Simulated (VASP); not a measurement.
**CdS (Greenockite): GW quasiparticle gap**

How does the gap of CdS (Greenockite) change from the starting functional to GW? The cell is of the wurtzite type, one of the forms listed for this formula. The start is a cell from a database of measured crystal structures.

Main program and level: VASP 6.6.1; PBE, spin-orbit coupling; plane waves and PAW (Cd_GW, S_GW), in the first sound run; inputs show where later runs differ.

## Step 1: The structure

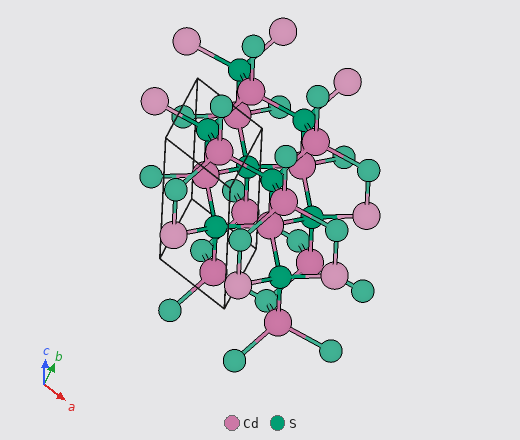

Start, viewed from a free direction; cadmium pink, sulfur teal. 2×2×1 cells are drawn. Some periodic images of atoms are drawn too.

Coordinates:

```xyz
4
Lattice="4.1370 0.0000 0.0000 -2.0685 3.5827 0.0000 0.0000 0.0000 6.7144" Properties=species:S:1:pos:R:3 pbc="T T T"
Cd    2.0685    1.1942    0.0000
Cd    0.0000    2.3885    3.3572
S     2.0685    1.1942    2.5179
S     0.0000    2.3885    5.8751
```

## Step 2: Ground state

The orbitals come from a self-consistent PBE run with a tight EDIFF and a narrow smearing. KPOINTS_OPT adds the bands along a path, which shows whether the mesh holds the band edges.

INCAR

```
SYSTEM = CdS
PREC = Accurate
ENCUT = 300
EDIFF = 1E-08
NELM = 100
ISMEAR = 0
SIGMA = 0.01
LREAL = .FALSE.
ALGO = Normal
GGA = PE
LNONCOLLINEAR = .TRUE.
MAGMOM = 0 0 0 0 0 0 0 0 0 0 0 0
NBANDS = 48
GGA_COMPAT = .FALSE.
LASPH = .TRUE.
LSORBIT = .TRUE.
LORBIT = 11
LWAVE = .TRUE.
LCHARG = .FALSE.
KPAR = 2
```

POSCAR

```
CdS
1.0
    4.1370000000      0.0000000000      0.0000000000
   -2.0685000000      3.5827470955      0.0000000000
    0.0000000000      0.0000000000      6.7144000000
Cd S
2 2
Direct
    0.6666666667      0.3333333333      0.0000000000
    0.3333333333      0.6666666667      0.5000000000
    0.6666666667      0.3333333333      0.3750000000
    0.3333333333      0.6666666667      0.8750000000
```

KPOINTS

```
Automatic mesh
0
Gamma
3 3 2
0 0 0
```

KPOINTS_OPT

```
Line mode
12
Line-mode
Reciprocal
  0.00000000   0.00000000   0.00000000 GAMMA
  0.50000000   0.00000000   0.00000000 M

  0.50000000   0.00000000   0.00000000 M
  0.33333333   0.33333333   0.00000000 K

  0.33333333   0.33333333   0.00000000 K
  0.00000000   0.00000000   0.00000000 GAMMA

  0.00000000   0.00000000   0.00000000 GAMMA
  0.00000000   0.00000000   0.50000000 A

  0.00000000   0.00000000   0.50000000 A
  0.50000000   0.00000000   0.50000000 L

  0.50000000   0.00000000   0.50000000 L
  0.33333333   0.33333333   0.50000000 H

  0.33333333   0.33333333   0.50000000 H
  0.00000000   0.00000000   0.50000000 A

  0.50000000   0.00000000   0.50000000 L
  0.50000000   0.00000000   0.00000000 M

  0.33333333   0.33333333   0.00000000 K
  0.33333333   0.33333333   0.50000000 H
```

The projector-augmented-wave data sets are Cd_GW and S_GW (PBE family, release 64).

Run with:

```console
$ mpirun -np 8 vasp_ncl
```

What it wrote:

```text
[banner, memory and clock lines left out]
running    8 mpi-ranks, on    1 nodes
 distrk:  each k-point on    4 cores,    2 groups
 distr:  one band on    1 cores,    4 groups

 POSCAR found type information on POSCAR CdS
 POSCAR found :  2 types and       4 ions
|                                                                             |
|           W    W    AA    RRRRR   N    N  II  N    N   GGGG   !!!           |
|           W    W   A  A   R    R  NN   N  II  NN   N  G    G  !!!           |
|           W    W  A    A  R    R  N N  N  II  N N  N  G       !!!           |
|           W WW W  AAAAAA  RRRRR   N  N N  II  N  N N  G  GGG   !            |
|           WW  WW  A    A  R   R   N   NN  II  N   NN  G    G                |
|           W    W  A    A  R    R  N    N  II  N    N   GGGG   !!!           |
|                                                                             |
|     For optimal performance we recommend to set                             |
|       NCORE = 2 up to number-of-cores-per-socket                            |
|     NCORE specifies how many cores store one orbital (NPAR=cpu/NCORE).      |
|     This setting can greatly improve the performance of VASP for DFT.       |
|     The default, NCORE=1 might be grossly inefficient on modern             |
|     multi-core architectures or massively parallel machines. Do your        |
|     Unfortunately you need to use the default for GW and RPA                |
|     calculations (for HF NCORE is supported but not extensively tested      |
|     yet).                                                                   |
|                                                                             |

 LDA part: xc-table for (Slater+PW92), standard interpolation
 POSCAR, INCAR and KPOINTS ok, starting setup
 FFT: planning ... GRIDC
 FFT: planning ... GRID_SOFT
 FFT: planning ... GRID
 WAVECAR not read
 entering main loop
       N       E                     dE             d eps       ncg     rms          rms(c)
DAV:   1     0.199622520513E+03    0.19962E+03   -0.12860E+04   608   0.926E+02
DAV:   2     0.690263825310E+00   -0.19893E+03   -0.19203E+03   904   0.339E+02
DAV:   3    -0.124442837764E+02   -0.13135E+02   -0.12999E+02   776   0.782E+01
DAV:   4    -0.133583348106E+02   -0.91405E+00   -0.91231E+00   992   0.240E+01
DAV:   5    -0.133889216275E+02   -0.30587E-01   -0.30571E-01   872   0.390E+00    0.104E+01
DAV:   6    -0.122587884629E+02    0.11301E+01   -0.19266E+00   744   0.151E+01    0.835E+00
DAV:   7    -0.122391775661E+02    0.19611E-01   -0.11929E+00   720   0.629E+00    0.273E+00
DAV:   8    -0.122302241554E+02    0.89534E-02   -0.13034E-01   744   0.344E+00    0.670E-01
DAV:   9    -0.122288457904E+02    0.13784E-02   -0.14502E-02   728   0.142E+00    0.325E-01
DAV:  10    -0.122293315640E+02   -0.48577E-03   -0.35805E-03   888   0.473E-01    0.632E-02
DAV:  11    -0.122294172092E+02   -0.85645E-04   -0.10328E-03   728   0.369E-01    0.459E-02
DAV:  12    -0.122294738466E+02   -0.56637E-04   -0.14872E-04   776   0.117E-01    0.499E-03
DAV:  13    -0.122294783162E+02   -0.44695E-05   -0.24051E-05   936   0.351E-02    0.337E-03
DAV:  14    -0.122294790545E+02   -0.73838E-06   -0.28757E-06   856   0.125E-02    0.196E-03
DAV:  15    -0.122294790601E+02   -0.55775E-08   -0.46313E-07   880   0.471E-03    0.916E-04
DAV:  16    -0.122294790876E+02   -0.27505E-07   -0.56779E-08   632   0.184E-03    0.329E-04
DAV:  17    -0.122294791034E+02   -0.15740E-07   -0.20859E-08   584   0.112E-03    0.250E-04
DAV:  18    -0.122294791045E+02   -0.11564E-08   -0.26877E-09   424   0.623E-04
   1 F= -.12229479E+02 E0= -.12229479E+02  d E =-.716103E-20  mag=    -0.0000    -0.0000    -0.0000
 Start KPOINTS_OPT (optional k-point list driver)
k-point batch [1-6\108]
       N       E                     dE             ncg
DAV:   1     0.583792461789E+03    0.13737E+03      616
DAV:   2    -0.609175631316E+03   -0.11930E+04      904
DAV:   3    -0.691817279793E+03   -0.82642E+02      800
DAV:   4    -0.696440755491E+03   -0.46235E+01     1008
DAV:   5    -0.696614150955E+03   -0.17340E+00      864
DAV:   6    -0.696628194852E+03   -0.14044E-01     1032
DAV:   7    -0.696628634080E+03   -0.43923E-03      864
DAV:   8    -0.696628678717E+03   -0.44636E-04     1080
DAV:   9    -0.696628679368E+03   -0.65124E-06      832
DAV:  10    -0.696628679428E+03   -0.60505E-07      856
DAV:  11    -0.696628679429E+03   -0.50613E-09      496
[...]
k-point batch [103-108\108]
       N       E                     dE             ncg
DAV:   1     0.423568094597E+03   -0.49013E+04      616
DAV:   2    -0.691912360575E+03   -0.11155E+04      896
DAV:   3    -0.759006255996E+03   -0.67094E+02      776
DAV:   4    -0.763321889877E+03   -0.43156E+01     1024
DAV:   5    -0.763435235725E+03   -0.11335E+00      800
DAV:   6    -0.763444906818E+03   -0.96711E-02     1080
DAV:   7    -0.763445291471E+03   -0.38465E-03      736
DAV:   8    -0.763445330405E+03   -0.38933E-04     1080
DAV:   9    -0.763445332429E+03   -0.20245E-05      744
DAV:  10    -0.763445332569E+03   -0.14014E-06      912
DAV:  11    -0.763445332579E+03   -0.95088E-08      416
 writing wavefunctions
```

The job ended after 92 s (8 MPI ranks of Intel Xeon Platinum 8259CL at 2.50GHz (Skylake/Cascade Lake), shared host; peak memory 1.5 GiB).

Lines that name or quote the potential files are left out of all logs, and their timing lines are given in words.

OUTCAR, selected parts (step 2):

```text
ion  position               nearest neighbor table
   1  0.667  0.333  0.000-   3 2.52   4 2.53   4 2.53   4 2.53
   2  0.333  0.667  0.500-   4 2.52   3 2.53   3 2.53   3 2.53
   3  0.667  0.333  0.375-   1 2.52   2 2.53   2 2.53   2 2.53
   4  0.333  0.667  0.875-   2 2.52   1 2.53   1 2.53   1 2.53

  LATTYP: Found a hexagonal cell.
 ALAT       =     4.1370000000
 C/A-ratio  =     1.6230118443

 Subroutine GETGRP returns: Found 12 space group operations
 (whereof  6 operations were pure point group operations)

The static configuration has the point symmetry C_3v.
 The point group associated with its full space group is C_6v.

 Found      6 irreducible k-points:

   k-points           NKPTS =      6   k-points in BZ     NKDIM =      6   number of bands    NBANDS=     48

   dimension x,y,z NGX =    24 NGY =   24 NGZ =   40
   dimension x,y,z NGXF=    48 NGYF=   48 NGZF=   80

   ENCUT  =  300.0 eV  22.05 Ry    4.70 a.u.   5.84  5.84  9.48*2*pi/ulx,y,z

   NELECT =      36.0000    total number of electrons

 k-points in reciprocal lattice and weights: Automatic mesh
   0.00000000  0.00000000  0.00000000       0.056
   0.33333333  0.00000000  0.00000000       0.333
   0.33333333  0.33333333  0.00000000       0.111
   0.00000000  0.00000000  0.50000000       0.056
   0.33333333  0.00000000  0.50000000       0.333
   0.33333333  0.33333333  0.50000000       0.111

 average (electrostatic) potential at core
       1 -68.6035       2 -68.6035       3 -91.0628       4 -91.0628

 E-fermi :   2.7410

 k-point     1 :       0.0000    0.0000    0.0000
  band No.  band energies     occupation
    ...
     32       2.6047      1.00000
     33       2.6617      1.00000
     34       2.6617      1.00000
     35       2.6791      1.00000
     36       2.6791      1.00000
     37       3.8549      0.00000
     38       3.8549      0.00000
     39       5.4316      0.00000
     40       5.4316      0.00000
     41       8.8815      0.00000
    ...

 k-point     2 :       0.3333    0.0000    0.0000
  band No.  band energies     occupation
    ...
     32       1.0276      1.00000
     33       1.7987      1.00000
     34       1.8500      1.00000
     35       2.0972      1.00000
     36       2.1139      1.00000
     37       6.0728      0.00000
     38       6.0918      0.00000
     39       6.6375      0.00000
     40       6.6451      0.00000
     41       8.0035      0.00000
    ...

 k-point     3 :       0.3333    0.3333    0.0000
  band No.  band energies     occupation
    ...
     32       0.7980      1.00000
     33       0.7980      1.00000
     34       0.8291      1.00000
     35       1.0414      1.00000
     36       1.0414      1.00000
     37       7.2753      0.00000
     38       7.2753      0.00000
     39       7.7159      0.00000
     40       7.7508      0.00000
     41       7.7627      0.00000
    ...

  Total        1.6932055      1.6932055      1.5723333      0.0000000      0.0000000     -0.0000000
  in kB       27.2590912     27.2590912     25.3131573      0.0000000      0.0000000     -0.0000000
  external PRESSURE =      26.6104466 kB  Pullay stress =       0.0000000 kB

  energy-cutoff  :      300.00
  volume of cell :       99.52
      direct lattice vectors                 reciprocal lattice vectors
     4.137000000  0.000000000  0.000000000     0.241721054  0.139557716  0.000000000
    -2.068500000  3.582747095  0.000000000     0.000000000  0.279115431  0.000000000
     0.000000000  0.000000000  6.714400000     0.000000000  0.000000000  0.148933635

 POSITION                                       TOTAL-FORCE (eV/Angst)
 -----------------------------------------------------------------------------------
      2.06850      1.19425      0.00000        -0.000000     -0.000000     -0.021531
     -0.00000      2.38850      3.35720         0.000000     -0.000000     -0.021531
      2.06850      1.19425      2.51790        -0.000000      0.000000      0.021531
     -0.00000      2.38850      5.87510         0.000000      0.000000      0.021531
 -----------------------------------------------------------------------------------
    total drift:                                0.000000     -0.000000      0.000156

  FREE ENERGIE OF THE ION-ELECTRON SYSTEM (eV)
  ---------------------------------------------------
  free  energy   TOTEN  =       -12.2294791045 eV

  energy  without entropy=      -12.2294791045  energy(sigma->0) =      -12.22947910

 Spin-Orbit-Coupling matrix elements
 Ion:    1  E_soc:     -0.0565182
 Ion:    2  E_soc:     -0.0565182
 Ion:    3  E_soc:     -0.0023424
 Ion:    4  E_soc:     -0.0023424

 total charge
# of ion       s       p       d       f       tot
--------------------------------------------------
    1        0.486   0.424   9.706   0.024  10.641
    2        0.486   0.424   9.706   0.024  10.641
    3        1.308   2.389   0.024   0.000   3.721
    4        1.308   2.389   0.024   0.000   3.721
--------------------------------------------------
tot          3.587   5.626  19.461   0.049  28.723

 magnetization (x)
# of ion       s       p       d       f       tot
--------------------------------------------------
    1       -0.000   0.000  -0.000   0.000  -0.000
    2       -0.000  -0.000   0.000   0.000  -0.000
    3        0.000   0.000   0.000   0.000   0.000
    4        0.000   0.000   0.000   0.000   0.000
--------------------------------------------------
tot         -0.000  -0.000   0.000   0.000  -0.000

 magnetization (y)
# of ion       s       p       d       f       tot
--------------------------------------------------
    1        0.000   0.000   0.000   0.000   0.000
    2        0.000   0.000   0.000   0.000   0.000
    3        0.000   0.000   0.000   0.000   0.000
    4        0.000   0.000   0.000   0.000   0.000
--------------------------------------------------
tot          0.000   0.000   0.000   0.000   0.000

 magnetization (z)
# of ion       s       p       d       f       tot
--------------------------------------------------
    1        0.000   0.000   0.000   0.000   0.000
    2        0.000  -0.000   0.000   0.000  -0.000
    3       -0.000  -0.000   0.000   0.000  -0.000
    4       -0.000  -0.000   0.000   0.000  -0.000
--------------------------------------------------
tot         -0.000  -0.000   0.000   0.000  -0.000

[... 3 further parts left out ...]
```

LASPH is switched on together with spin-orbit coupling, so the change from the scalar run holds both.

This step gave:

```yaml
free_energy_toten: -12.23 eV
fermi_energy: 2.741 eV
pressure: 2.661 GPa
least_gap_on_mesh_and_path: 1.176 eV
least_direct_gap_on_mesh_and_path: 1.176 eV
```

The spin moment in the PAW sphere vanishes on all atoms.

On-site spin-orbit energy by atom:

```
atom  on-site spin-orbit energy (eV)
 Cd1                         -0.0565
 Cd2                         -0.0565
  S3                         -0.0023
  S4                         -0.0023
```

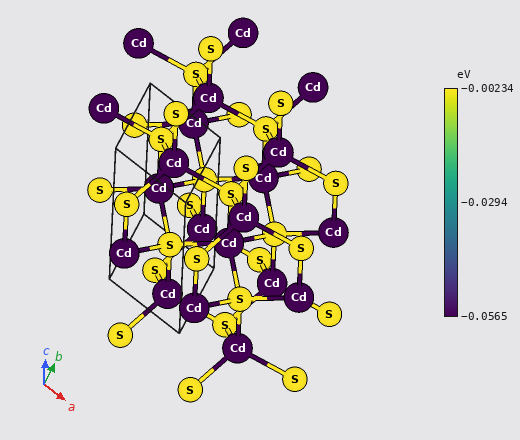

Atoms coloured by on-site spin-orbit energy. 2×2×1 cells are drawn. Some periodic images of atoms are drawn too.

The highest empty bands on the path are converged less tightly, to about 0.1 eV. The electronic bands at the labelled points (eV, zero at the valence-band top; v1 is the highest filled band, c1 the lowest empty one):

```
    point     v4     v3     v2     v1    c1    c2    c3    c4
        Γ  -0.02  -0.02   0.00   0.00  1.18  1.18  2.75  2.75
        M  -1.33  -1.33  -0.76  -0.76  3.68  3.68  3.85  3.85
        K  -1.88  -1.85  -1.64  -1.64  4.60  4.60  5.04  5.07
        Γ  -0.02  -0.02   0.00   0.00  1.18  1.18  2.75  2.75
        A  -0.40  -0.40  -0.40  -0.40  2.82  2.82  2.82  2.82
        L  -1.34  -1.34  -1.34  -1.34  3.44  3.44  3.44  3.44
        H  -1.15  -1.15  -1.14  -1.14  4.34  4.34  4.39  4.39
        A  -0.40  -0.40  -0.40  -0.40  2.82  2.82  2.82  2.82
jump to L  -1.34  -1.34  -1.34  -1.34  3.44  3.44  3.44  3.44
        M  -1.33  -1.33  -0.76  -0.76  3.68  3.68  3.85  3.85
jump to K  -1.88  -1.85  -1.64  -1.64  4.60  4.60  5.04  5.07
        H  -1.15  -1.15  -1.14  -1.14  4.34  4.34  4.39  4.39
```

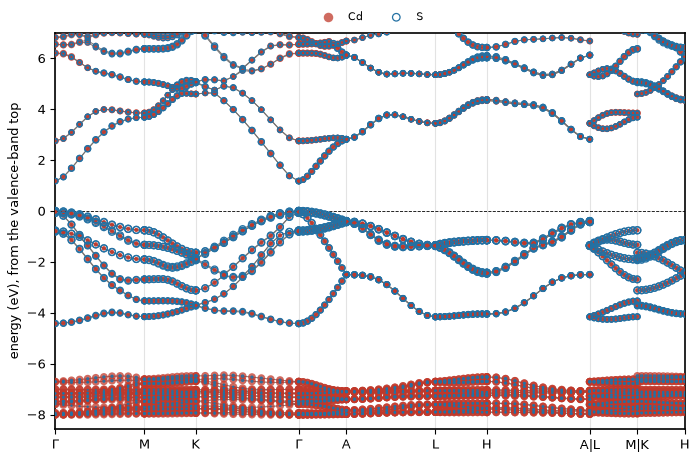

Electronic bands along the path; dots are coloured as in the legend, and their area grows with the weight.

The cell has a gap of 1.18 eV on mesh and path and a pressure of +2.7 GPa, which holds the misfit of the given cell and coordinates with this functional, and any error of cutoff, mesh and data sets.

## Step 3: Empty bands, SOC yes, program vasp ncl

The next step needs empty bands that the ground-state run didn't converge, so the Hamiltonian is diagonalised exactly for NBANDS bands, in a single step. LOPTICS writes the k-derivatives of the orbitals (WAVEDER), which give the long-wavelength limit of the screening.

INCAR

```
SYSTEM = CdS
PREC = Accurate
ENCUT = 300
ISMEAR = 0
SIGMA = 0.01
LREAL = .FALSE.
GGA = PE
LNONCOLLINEAR = .TRUE.
MAGMOM = 0 0 0 0 0 0 0 0 0 0 0 0
NBANDS = 600
GGA_COMPAT = .FALSE.
LASPH = .TRUE.
LSORBIT = .TRUE.
ALGO = Exact
NELM = 1
LWAVE = .TRUE.
LCHARG = .FALSE.
LOPTICS = .TRUE.
NEDOS = 1000
CSHIFT = 0.1
```

POSCAR is that of step 2.

KPOINTS is that of step 2.

Run with:

```console
$ mpirun -np 8 vasp_ncl
```

What it wrote:

```text
[banner, memory and clock lines left out]
running    8 mpi-ranks, on    1 nodes
 distrk:  each k-point on    8 cores,    1 groups
 distr:  one band on    1 cores,    8 groups

 POSCAR found type information on POSCAR CdS
 POSCAR found :  2 types and       4 ions
 [... a notice as in an earlier step ...]

 LDA part: xc-table for (Slater+PW92), standard interpolation
 found WAVECAR, reading the header
  number of bands has changed, file:    48 present:   600
  trying to continue reading WAVECAR, but it might fail
 POSCAR, INCAR and KPOINTS ok, starting setup
 FFT: planning ... GRIDC
 FFT: planning ... GRID_SOFT
 FFT: planning ... GRID
 reading WAVECAR
 random initialization beyond band           48
 the WAVECAR file was read successfully
 initial charge from wavefunction
 entering main loop
       N       E                     dE             d eps       ncg     rms          rms(c)
DIA:   1    -0.122294791017E+02   -0.12229E+02    0.00000E+00     0   0.000E+00
   1 F= -.12229479E+02 E0= -.12229479E+02  d E =-.110937E-13  mag=    -0.0000     0.0000    -0.0000
 writing wavefunctions
 optical routines
 imaginary and real dielectric function
 recalculating local potential from charge density
 direction            1
 direction            2
 direction            3
```

Run time: 42 s. Hardware: 8 MPI ranks; peak memory 2.2 GiB; 5.1 min of CPU time.

Parts of OUTCAR (step 3):

```text
 Found      6 irreducible k-points:

   k-points           NKPTS =      6   k-points in BZ     NKDIM =      6   number of bands    NBANDS=    600

   NELECT =      36.0000    total number of electrons

 E-fermi :   2.7281

 k-point     4 :       0.0000    0.0000    0.5000
  band No.  band energies     occupation
    ...
     32       2.2444      1.00000
     33       2.2820      1.00000
     34       2.2820      1.00000
     35       2.2820      1.00000
     36       2.2820      1.00000
     37       5.4970      0.00000
     38       5.4970      0.00000
     39       5.4970      0.00000
     40       5.4970      0.00000
     41       8.8035      0.00000
    ...

 k-point     5 :       0.3333    0.0000    0.5000
  band No.  band energies     occupation
    ...
     32       1.2847      1.00000
     33       1.5287      1.00000
     34       1.5287      1.00000
     35       1.5414      1.00000
     36       1.5414      1.00000
     37       6.3493      0.00000
     38       6.3493      0.00000
     39       6.3517      0.00000
     40       6.3518      0.00000
     41       8.0912      0.00000
    ...

  Total        1.6942248      1.6942248      1.5734374      0.0000000      0.0000000      0.0000000
  in kB       27.2755007     27.2755007     25.3309325      0.0000000      0.0000000      0.0000000
  external PRESSURE =      26.6273113 kB  Pullay stress =       0.0000000 kB

 POSITION                                       TOTAL-FORCE (eV/Angst)
 -----------------------------------------------------------------------------------
      2.06850      1.19425      0.00000         0.000000     -0.000000     -0.021531
     -0.00000      2.38850      3.35720        -0.000000      0.000000     -0.021531
      2.06850      1.19425      2.51790        -0.000000     -0.000000      0.021531
     -0.00000      2.38850      5.87510         0.000000      0.000000      0.021531
 -----------------------------------------------------------------------------------
    total drift:                                0.000000     -0.000000      0.000144

  FREE ENERGIE OF THE ION-ELECTRON SYSTEM (eV)
  ---------------------------------------------------
  free  energy   TOTEN  =       -12.2294791017 eV

  energy  without entropy=      -12.2294791017  energy(sigma->0) =      -12.22947910

 plasma frequency squared (from intraband transitions) (eV^2)
  --------------------------------------------------------------------------------------
       0.000       0.000       0.000
       0.000       0.000       0.000
       0.000       0.000       0.000

 Spin-Orbit-Coupling matrix elements
 Ion:    1  E_soc:     -0.0565180
 Ion:    2  E_soc:     -0.0565180
 Ion:    3  E_soc:     -0.0023424
 Ion:    4  E_soc:     -0.0023424

[... 12 parts as in an earlier step ...]

[... 1 further part left out ...]
```

WAVECAR now holds 600 bands for 36 electrons. Its independent-particle dielectric tensor has xx, yy, zz = 14.4, 14.4, 12.2 on this mesh, which isn't tested for convergence in mesh or bands and lacks local fields.

[end of part 1 of 3]

[Lines on the potential files, build, host, timing and source positions are cut from VASP's logs without a mark.]

[Logs are printed without paths, hosts, clocks, repeated set-up lines and the standing remarks that a program may print on its own settings, such as how far it seeks lower states.]

[Hosts, paths, dates, database ids (printed as entryN), source tags and the programs' standing remarks are cut or masked in the printed files.]

[Pressures printed for these runs are not shown converged in the cutoff: they can be off by several GPa and have the wrong sign.]

[In band tables of VASP the shares of atoms and orbitals are scaled to a sum of 1 inside the atoms' spheres.]
